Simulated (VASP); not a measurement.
## PbSe: band edges, masses and strain

The runs below take PbSe at its given cell and follow the band edges through several levels. The start is a cell from a database of measured crystal structures.

Main program and level: VASP 6.6.1; PBEsol; plane waves and PAW (Pb_d, Se), in the first sound run; inputs show where later runs differ.

The experiments to compare with:

For PbSe, cubic rock salt (undoped, melt-grown polycrystalline PbSe, 300 K), “Multiple valence bands convergence and strong phonon scattering lead to high thermoelectric performance in p-type PbSe” (2022, pmc:9296461) gives, by infrared diffuse reflectance: band gap (optical gap from Kubelka-Munk analysis) about 0.24 eV [optical gap from Kubelka-Munk diffuse reflectance of a polycrystalline sample …].

## 1. The starting structure

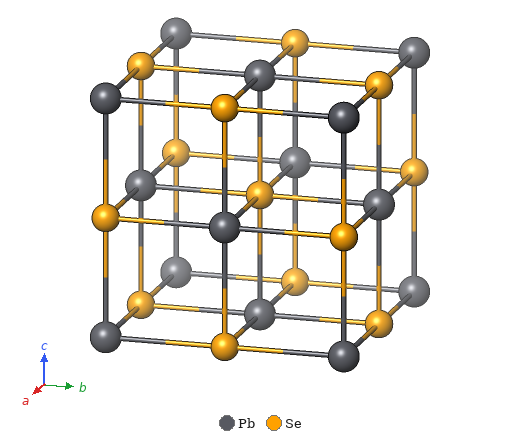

The cell as given, slightly off an axis (lead dark grey, selenium orange). This picture shows the conventional cell, with its axes. Some periodic images of atoms are drawn too.

## 2. Relaxation of the atoms

The cell is kept as given; the atoms are relaxed first, so that no residual force shifts the band edges.

The input, INCAR:

```
SYSTEM = PbSe
PREC = Accurate
ENCUT = 400
EDIFF = 1E-06
NELM = 100
ISMEAR = 0
SIGMA = 0.02
LREAL = .FALSE.
ALGO = Normal
GGA = PS
NBANDS = 16
LORBIT = 11
LWAVE = .FALSE.
LCHARG = .FALSE.
KPAR = 4
IBRION = 2
NSW = 40
ISIF = 2
EDIFFG = -0.005
```

The input, POSCAR:

```
PbSe
1.0
    0.0000000000      3.0606500000      3.0606500000
    3.0606500000      0.0000000000      3.0606500000
    3.0606500000      3.0606500000      0.0000000000
Pb Se
1 1
Direct
    0.0000000000      0.0000000000      0.0000000000
    0.5000000000      0.5000000000      0.5000000000
```

The input, KPOINTS:

```
Automatic mesh
0
Gamma
8 8 8
0 0 0
```

Potentials, in the order of the species: Pb_d and Se (PBE family, release 64).

The run is started by

```bash
$ mpirun -np 4 vasp_std
```

What it wrote:

```text
[banner, memory and clock lines left out]
running    4 mpi-ranks, on    1 nodes
 distrk:  each k-point on    1 cores,    4 groups
 distr:  one band on    1 cores,    1 groups

 POSCAR found type information on POSCAR PbSe
 POSCAR found :  2 types and       2 ions
|                                                                             |
|               ----> ADVICE to this user running VASP <----                  |
|                                                                             |
|     You enforced a specific xc type in the INCAR file but a different       |
|     [... a line on the potential file left out ...]
|     I HOPE YOU KNOW WHAT YOU ARE DOING!                                     |
|                                                                             |

 LDA part: xc-table for (Slater+PW92), standard interpolation
 POSCAR, INCAR and KPOINTS ok, starting setup
 FFT: planning ... GRIDC
 FFT: planning ... GRID_SOFT
 FFT: planning ... GRID
 WAVECAR not read
 entering main loop
       N       E                     dE             d eps       ncg     rms          rms(c)
DAV:   1     0.141852342557E+03    0.14185E+03   -0.83468E+03   928   0.104E+03
DAV:   2     0.168014833242E+00   -0.14168E+03   -0.13752E+03  1016   0.292E+02
DAV:   3    -0.900878655634E+01   -0.91768E+01   -0.91528E+01  1232   0.807E+01
DAV:   4    -0.917582610763E+01   -0.16704E+00   -0.16702E+00  1112   0.134E+01
DAV:   5    -0.918228286808E+01   -0.64568E-02   -0.64567E-02  1312   0.227E+00    0.266E+00
DAV:   6    -0.892360249198E+01    0.25868E+00   -0.67176E-01  1432   0.615E+00    0.151E+00
DAV:   7    -0.891616718816E+01    0.74353E-02   -0.99262E-02  1192   0.165E+00    0.803E-01
DAV:   8    -0.891681320594E+01   -0.64602E-03   -0.10270E-02  1184   0.114E+00    0.136E-01
DAV:   9    -0.891647065489E+01    0.34255E-03   -0.21889E-03  1408   0.450E-01    0.450E-02
DAV:  10    -0.891649912242E+01   -0.28468E-04   -0.13971E-04  1128   0.718E-02    0.146E-02
DAV:  11    -0.891649883444E+01    0.28799E-06   -0.21623E-05  1288   0.506E-02    0.460E-03
DAV:  12    -0.891649875315E+01    0.81290E-07   -0.13037E-06   760   0.140E-02
   1 F= -.89164988E+01 E0= -.89164988E+01  d E =-.891650E+01
 curvature:   0.00 expect dE= 0.000E+00 dE for cont linesearch  0.000E+00
 trial: gam= 0.00000 g(F)=  0.791E-61 g(S)=  0.000E+00 ort = 0.000E+00 (trialstep = 0.100E+01)
 search vector abs. value=  0.100E-09
 reached required accuracy - stopping structural energy minimisation
```

Run time: 6.4 s. Hardware: 4 MPI ranks of AMD EPYC 7R43, shared host; peak memory 0.52 GiB; 23 s of CPU time.

The logs omit lines about the potential files and the build; timing stands in the text.

Parts of OUTCAR (step 2):

```text
ion  position               nearest neighbor table
   1  0.000  0.000  0.000-   2 3.06   2 3.06   2 3.06   2 3.06   2 3.06   2 3.06
   2  0.500  0.500  0.500-   1 3.06   1 3.06   1 3.06   1 3.06   1 3.06   1 3.06

  LATTYP: Found a face centered cubic cell.
 ALAT       =     6.1213000000

 Subroutine GETGRP returns: Found 48 space group operations
 (whereof 48 operations were pure point group operations)

The static configuration has the point symmetry O_h .

 Found     29 irreducible k-points:

   k-points           NKPTS =     29   k-points in BZ     NKDIM =     29   number of bands    NBANDS=     16

   dimension x,y,z NGX =    28 NGY =   28 NGZ =   28
   dimension x,y,z NGXF=    56 NGYF=   56 NGZF=   56

   ENCUT  =  400.0 eV  29.40 Ry    5.42 a.u.   7.06  7.06  7.06*2*pi/ulx,y,z

   NELECT =      20.0000    total number of electrons

 k-points in reciprocal lattice and weights: Automatic mesh
   0.00000000  0.00000000  0.00000000       0.002
   0.12500000  0.00000000  0.00000000       0.016
   0.25000000  0.00000000  0.00000000       0.016
   0.37500000  0.00000000  0.00000000       0.016
   0.50000000  0.00000000  0.00000000       0.008
   0.12500000  0.12500000  0.00000000       0.012
   0.25000000  0.12500000  0.00000000       0.047
   0.37500000  0.12500000  0.00000000       0.047
   0.50000000  0.12500000  0.00000000       0.047
[...]
-0.37500000  0.50000000  0.12500000       0.023
  -0.25000000  0.50000000  0.25000000       0.012

 average (electrostatic) potential at core
       1 -92.1340       2 -52.8854

 E-fermi :   5.0016

 k-point     1 :       0.0000    0.0000    0.0000
  band No.  band energies     occupation
    ...
      6      -8.6959      2.00000
      7      -1.4207      2.00000
      8       3.0404      2.00000
      9       3.0404      2.00000
     10       3.0404      2.00000
     11       9.5879      0.00000
     12       9.5879      0.00000
     13       9.5879      0.00000
     14      11.3590      0.00000
     15      11.3590      0.00000
    ...

 k-point     2 :       0.1250    0.0000    0.0000
  band No.  band energies     occupation
    ...
      6      -8.5767      2.00000
      7      -1.8136      2.00000
      8       3.0814      2.00000
      9       3.0814      2.00000
     10       3.3119      2.00000
     11       8.5042      0.00000
     12       8.9094      0.00000
     13       8.9094      0.00000
     14      11.1463      0.00000
     15      11.7045      0.00000
    ...

 k-point     3 :       0.2500    0.0000    0.0000
  band No.  band energies     occupation
    ...
      6      -8.2490      2.00000
      7      -2.6840      2.00000
      8       3.2017      2.00000
      9       3.2017      2.00000
     10       3.8555      2.00000
     11       7.0078      0.00000
     12       7.7834      0.00000
     13       7.7834      0.00000
     14      11.3247      0.00000
     15      12.5732      0.00000
    ...

  Total       -0.1826766     -0.1826766     -0.1826766      0.0000000      0.0000000      0.0000000
  in kB       -5.1041398     -5.1041398     -5.1041398      0.0000000      0.0000000      0.0000000
  external PRESSURE =      -5.1041398 kB  Pullay stress =       0.0000000 kB

  energy-cutoff  :      400.00
  volume of cell :       57.34
      direct lattice vectors                 reciprocal lattice vectors
     0.000000000  3.060650000  3.060650000    -0.163363991  0.163363991  0.163363991
     3.060650000  0.000000000  3.060650000     0.163363991 -0.163363991  0.163363991
     3.060650000  3.060650000  0.000000000     0.163363991  0.163363991 -0.163363991

 POSITION                                       TOTAL-FORCE (eV/Angst)
 -----------------------------------------------------------------------------------
      0.00000      0.00000      0.00000        -0.000000      0.000000     -0.000000
      3.06065      3.06065      3.06065         0.000000     -0.000000      0.000000
 -----------------------------------------------------------------------------------
    total drift:                               -0.000000      0.000000      0.000000

  FREE ENERGIE OF THE ION-ELECTRON SYSTEM (eV)
  ---------------------------------------------------
  free  energy   TOTEN  =        -8.9164987531 eV

  energy  without entropy=       -8.9164987531  energy(sigma->0) =       -8.91649875

 reached required accuracy - stopping structural energy minimisation

 total charge
# of ion       s       p       d       tot
------------------------------------------
    1        1.463   0.541   9.838  11.843
    2        1.469   2.314   0.018   3.801
--------------------------------------------------
tot          2.933   2.855   9.856  15.644

[... 3 further parts left out ...]
```

CONTCAR:

```
PbSe
   1.00000000000000
     0.0000000000000000    3.0606499999999999    3.0606499999999999
     3.0606499999999999    0.0000000000000000    3.0606499999999999
     3.0606499999999999    3.0606499999999999    0.0000000000000000
  Pb              Se
     1     1
Direct
     0.0000000000000000    0.0000000000000000    0.0000000000000000
     0.5000000000000000    0.5000000000000000    0.5000000000000000
```

The gap is read on the k-mesh alone, so it is an upper bound where the band edges lie off the mesh. The PAW data sets were made with PBE, which is usual practice but a small mismatch for other functionals. The run keeps the 48 symmetry operations of its start, so it cannot find a distortion of lower symmetry.

The forces vanish from the start, and no atom moves.

This step gave:

* SCF cycles: 12
* electrons: 20
* bands: 16
* irreducible k-points: 29
* symmetry operations: 48
* free energy (TOTEN): -8.916 eV
* Fermi energy: 5.002 eV
* pressure: -0.5104 GPa
* metallic: no
* valence top at k: 0.5, 0, 0
* conduction bottom at k: 0.5, 0, 0
* least direct gap at k: 0.5, 0, 0
* gap on the k-mesh: 0.2027 eV
* least direct gap on the k-mesh: 0.2027 eV

## 3. Bands on a dense mesh

A dense even mesh and a path are solved together, since either alone can miss a band edge.

INCAR, as its differences from that of step 2:

```diff
@@ -10,3 +10,3 @@
 GGA = PS
-NBANDS = 16
+NBANDS = 22
 LORBIT = 11
@@ -15,5 +15,2 @@
 KPAR = 4
-IBRION = 2
-NSW = 40
 ISIF = 2
-EDIFFG = -0.005
```

POSCAR is that of step 2.

The input, KPOINTS:

```
Automatic mesh
0
Gamma
12 12 12
0 0 0
```

The input, KPOINTS_OPT:

```
Line mode
24
Line-mode
Reciprocal
  0.00000000   0.00000000   0.00000000 GAMMA
  0.50000000   0.00000000   0.50000000 X

  0.50000000   0.00000000   0.50000000 X
  0.50000000   0.25000000   0.75000000 W

  0.50000000   0.25000000   0.75000000 W
  0.37500000   0.37500000   0.75000000 K

  0.37500000   0.37500000   0.75000000 K
  0.00000000   0.00000000   0.00000000 GAMMA

  0.00000000   0.00000000   0.00000000 GAMMA
  0.50000000   0.50000000   0.50000000 L

  0.50000000   0.50000000   0.50000000 L
  0.62500000   0.25000000   0.62500000 U

  0.62500000   0.25000000   0.62500000 U
  0.50000000   0.25000000   0.75000000 W

  0.50000000   0.25000000   0.75000000 W
  0.50000000   0.50000000   0.50000000 L

  0.50000000   0.50000000   0.50000000 L
  0.37500000   0.37500000   0.75000000 K

  0.62500000   0.25000000   0.62500000 U
  0.50000000   0.00000000   0.50000000 X
```

The run is started by

```bash
$ mpirun -np 4 vasp_std
```

What it wrote:

```text
[banner, memory and clock lines left out]
running    4 mpi-ranks, on    1 nodes
 distrk:  each k-point on    1 cores,    4 groups
 distr:  one band on    1 cores,    1 groups

 POSCAR found type information on POSCAR PbSe
 POSCAR found :  2 types and       2 ions
 [... a notice as in an earlier step ...]

 LDA part: xc-table for (Slater+PW92), standard interpolation
 POSCAR, INCAR and KPOINTS ok, starting setup
 FFT: planning ... GRIDC
 FFT: planning ... GRID_SOFT
 FFT: planning ... GRID
 WAVECAR not read
 entering main loop
       N       E                     dE             d eps       ncg     rms          rms(c)
DAV:   1     0.154901541964E+03    0.15490E+03   -0.77488E+03  3218   0.765E+02
DAV:   2     0.286360720191E+01   -0.15204E+03   -0.14316E+03  3398   0.247E+02
DAV:   3    -0.889020158132E+01   -0.11754E+02   -0.11661E+02  3990   0.735E+01
DAV:   4    -0.917220127617E+01   -0.28200E+00   -0.28185E+00  3748   0.117E+01
DAV:   5    -0.918180791512E+01   -0.96066E-02   -0.96062E-02  4474   0.222E+00    0.266E+00
DAV:   6    -0.892223517173E+01    0.25957E+00   -0.50076E-01  5038   0.449E+00    0.152E+00
DAV:   7    -0.891504486072E+01    0.71903E-02   -0.92424E-02  3986   0.123E+00    0.789E-01
DAV:   8    -0.891565251314E+01   -0.60765E-03   -0.88027E-03  4030   0.807E-01    0.107E-01
DAV:   9    -0.891534799271E+01    0.30452E-03   -0.18953E-03  4874   0.324E-01    0.487E-02
DAV:  10    -0.891535941928E+01   -0.11427E-04   -0.16468E-04  3724   0.606E-02    0.176E-02
DAV:  11    -0.891536142718E+01   -0.20079E-05   -0.25228E-05  4430   0.396E-02    0.961E-03
DAV:  12    -0.891536111112E+01    0.31606E-06   -0.10949E-06  3034   0.900E-03
   1 F= -.89153611E+01 E0= -.89153611E+01  d E =-.270132E-14
 Start KPOINTS_OPT (optional k-point list driver)
k-point batch [1-72\240]
       N       E                     dE             ncg
DAV:   1     0.277675709007E+04   -0.33415E+05     3196
DAV:   2    -0.834169243598E+04   -0.11118E+05     3432
DAV:   3    -0.918812280575E+04   -0.84643E+03     4006
DAV:   4    -0.920849678638E+04   -0.20374E+02     3784
DAV:   5    -0.920924004318E+04   -0.74326E+00     4516
DAV:   6    -0.920926566928E+04   -0.25626E-01     4204
DAV:   7    -0.920926601383E+04   -0.34455E-03     4626
DAV:   8    -0.920926601718E+04   -0.33453E-05     3204
DAV:   9    -0.920926601770E+04   -0.51883E-06     2738
[...]
k-point batch [217-240\240]
       N       E                     dE             ncg
DAV:   1     0.265774075492E+05   -0.13643E+05     1062
DAV:   2     0.229422145350E+05   -0.36352E+04     1164
DAV:   3     0.226677858750E+05   -0.27443E+03     1370
DAV:   4     0.226612784637E+05   -0.65074E+01     1274
DAV:   5     0.226610577449E+05   -0.22072E+00     1456
DAV:   6     0.226610465802E+05   -0.11165E-01     1408
DAV:   7     0.226610463194E+05   -0.26080E-03     1532
DAV:   8     0.226610463181E+05   -0.13915E-05     1080
DAV:   9     0.226610463178E+05   -0.21889E-06      914
```

Wall time 45 s (4 MPI ranks); peak memory 0.78 GiB; 2.9 min of CPU time.

From OUTCAR (step 3):

```text
The static configuration has the point symmetry O_h .

 Found     72 irreducible k-points:

   k-points           NKPTS =     72   k-points in BZ     NKDIM =     72   number of bands    NBANDS=     22

   NELECT =      20.0000    total number of electrons

 E-fermi :   5.0171

 k-point     1 :       0.0000    0.0000    0.0000
  band No.  band energies     occupation
    ...
      6      -8.6948      2.00000
      7      -1.4203      2.00000
      8       3.0414      2.00000
      9       3.0414      2.00000
     10       3.0414      2.00000
     11       9.5881      0.00000
     12       9.5881      0.00000
     13       9.5881      0.00000
     14      11.3593      0.00000
     15      11.3593      0.00000
    ...

 k-point     2 :       0.0833    0.0000    0.0000
  band No.  band energies     occupation
    ...
      6      -8.6413      2.00000
      7      -1.6039      2.00000
      8       3.0596      2.00000
      9       3.0596      2.00000
     10       3.1706      2.00000
     11       9.0095      0.00000
     12       9.2472      0.00000
     13       9.2472      0.00000
     14      11.2273      0.00000
     15      11.5234      0.00000
    ...

  Total       -0.1778302     -0.1778302     -0.1778302      0.0000000      0.0000000     -0.0000000
  in kB       -4.9687252     -4.9687252     -4.9687252      0.0000000      0.0000000     -0.0000000
  external PRESSURE =      -4.9687252 kB  Pullay stress =       0.0000000 kB

 POSITION                                       TOTAL-FORCE (eV/Angst)
 -----------------------------------------------------------------------------------
      0.00000      0.00000      0.00000        -0.000000     -0.000000      0.000000
      3.06065      3.06065      3.06065         0.000000      0.000000     -0.000000
 -----------------------------------------------------------------------------------
    total drift:                               -0.000000      0.000000      0.000000

  FREE ENERGIE OF THE ION-ELECTRON SYSTEM (eV)
  ---------------------------------------------------
  free  energy   TOTEN  =        -8.9153611111 eV

  energy  without entropy=       -8.9153611111  energy(sigma->0) =       -8.91536111

 total charge
# of ion       s       p       d       tot
------------------------------------------
    1        1.464   0.541   9.838  11.843
    2        1.469   2.314   0.018   3.801
--------------------------------------------------
tot          2.933   2.856   9.856  15.644

[... 6 parts as in an earlier step ...]

[... 6 further parts left out ...]
```

This step gave:

```yaml
bands: 22
irreducible_k_points: 72
free_energy_toten: -8.915 eV
fermi_energy: 5.017 eV
pressure: -0.4969 GPa
least_gap_on_mesh_and_path: 0.2023 eV
least_direct_gap_on_mesh_and_path: 0.2023 eV
```

Electronic bands along the path, in eV, zero at the valence-band top; v1 is the highest filled band, c1 the lowest empty one:

| point | v4 | v3 | v2 | v1 | c1 | c2 | c3 | c4 |
| --- | --- | --- | --- | --- | --- | --- | --- | --- |
| Γ | -6.33 | -1.87 | -1.87 | -1.87 | 4.68 | 4.68 | 4.68 | 6.45 |
| X | -7.41 | -5.02 | -3.25 | -3.25 | 3.58 | 5.58 | 5.58 | 6.01 |
| W | -8.04 | -4.26 | -4.26 | -0.78 | 1.84 | 4.89 | 4.89 | 7.66 |
| K | -8.07 | -4.61 | -2.73 | -2.42 | 3.34 | 3.99 | 5.40 | 5.74 |
| Γ | -6.33 | -1.87 | -1.87 | -1.87 | 4.68 | 4.68 | 4.68 | 6.45 |
| L | -8.83 | -1.46 | -1.46 | 0.00 | 0.20 | 1.65 | 1.65 | 8.41 |
| U | -8.07 | -4.61 | -2.73 | -2.42 | 3.34 | 3.99 | 5.40 | 5.74 |
| W | -8.04 | -4.26 | -4.26 | -0.78 | 1.84 | 4.89 | 4.89 | 7.66 |
| L | -8.83 | -1.46 | -1.46 | 0.00 | 0.20 | 1.65 | 1.65 | 8.41 |
| K | -8.07 | -4.61 | -2.73 | -2.42 | 3.34 | 3.99 | 5.40 | 5.74 |
| jump to U | -8.07 | -4.61 | -2.73 | -2.42 | 3.34 | 3.99 | 5.40 | 5.74 |
| X | -7.41 | -5.02 | -3.25 | -3.25 | 3.58 | 5.58 | 5.58 | 6.01 |

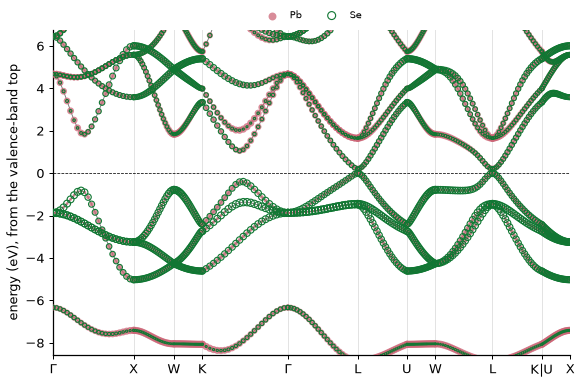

Electronic bands along the path; dots are coloured as in the legend, and their area grows with the weight.

On this path the gap is direct, 0.20 eV, with the valence top at L and the conduction bottom at L.

(Continued in part 2 of 7.)

[Lines on the potential files, build, host, timing and source positions are cut from VASP's logs without a mark.]

[Logs are printed without paths, hosts, clocks, repeated set-up lines and the standing remarks that a program may print on its own settings, such as how far it seeks lower states.]

[Hosts, paths, dates, database ids (printed as entryN), source tags and the programs' standing remarks are cut or masked in the printed files.]

[In band tables of VASP the shares of atoms and orbitals are scaled to a sum of 1 inside the atoms' spheres.]
